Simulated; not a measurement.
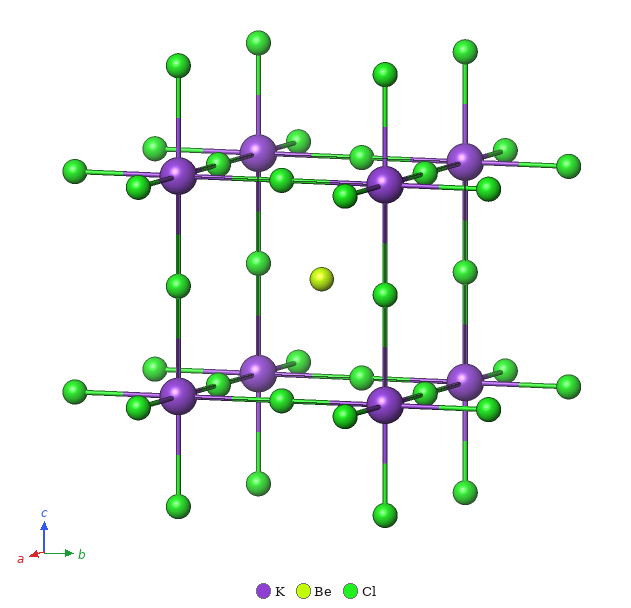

Structure drawing (ball-and-stick), viewed slightly off an axis. The frame is the conventional unit cell; atoms at its boundary are shown with their periodic copies. Some atoms of the next cells are drawn as well. Cell: a = 5.71 Å, b = 5.71 Å, c = 5.71 Å, α = 90.00°, β = 90.00°, γ = 90.00°.

Origin of the cell: a structure type filled with these elements by a generator (whether the compound takes this form wasn't checked). Earlier steps of the study, as a rule a relaxation of our own, may have changed the cell and positions, so they can lie some per cent off the listed ones. The program was used for an electronic-structure calculation on it.

Summary of the structure:

The material is KBeCl$_{3}$. It belongs to space group Pm-3m (No. 221) and has a primitive cubic lattice. The arrangement is known as cubic perovskite with the larger cation on the octahedral site (an inverted filling). Counting shared atoms by their share gives 1 K, 1 Be, 3 Cl, or 5 atoms. Around each K lie six Cl in an octahedral arrangement at about 2.9 Å. Cl is linked to two K in a linear arrangement at about 2.9 Å. The bonds build a three-dimensional framework; Be atoms get no bond from the drawing's distance rule.

Results below were computed with DFT PBE, scalar-relativistic, plane waves, PAW; the settings were plane-wave cutoff 420 eV, k-mesh 8×8×8, Gaussian smearing of 0.1 eV, no spin polarisation.

How large a gap does the method give, if there is one?

A metal: bands cross the Fermi level.

How charged are the atoms, by the Bader scheme?

K +0.81 e; Be +0.81 e; Cl -0.54 e.

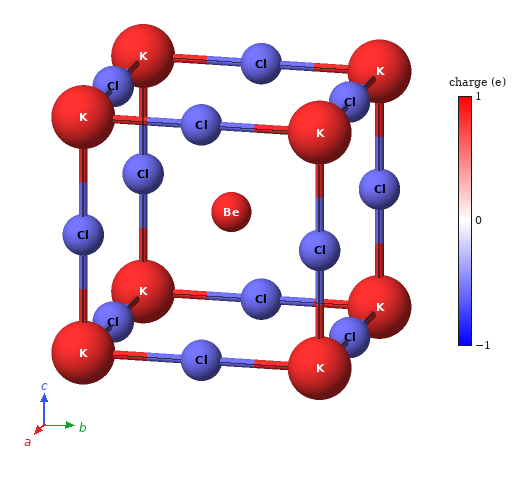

The atoms coloured by those charges. The run's cell of 5 atoms is drawn.

Is the geometry at rest?

Yes. All forces vanish to within 0.01 eV/Å. The pressure is 0.0 GPa, close to zero.

Cost: the PBE single point behind this (5 atoms in its input) took 90 s of wall time on one thread of Arm Neoverse N1, with a peak memory of 0.52 GiB. The command was `dft run input.yaml --threads 1 --pin off --max-ram 2560MiB --backend cpu --events-out ev --progress --plain --runs-dir out`. The host was shared with other jobs. The program was a development build.
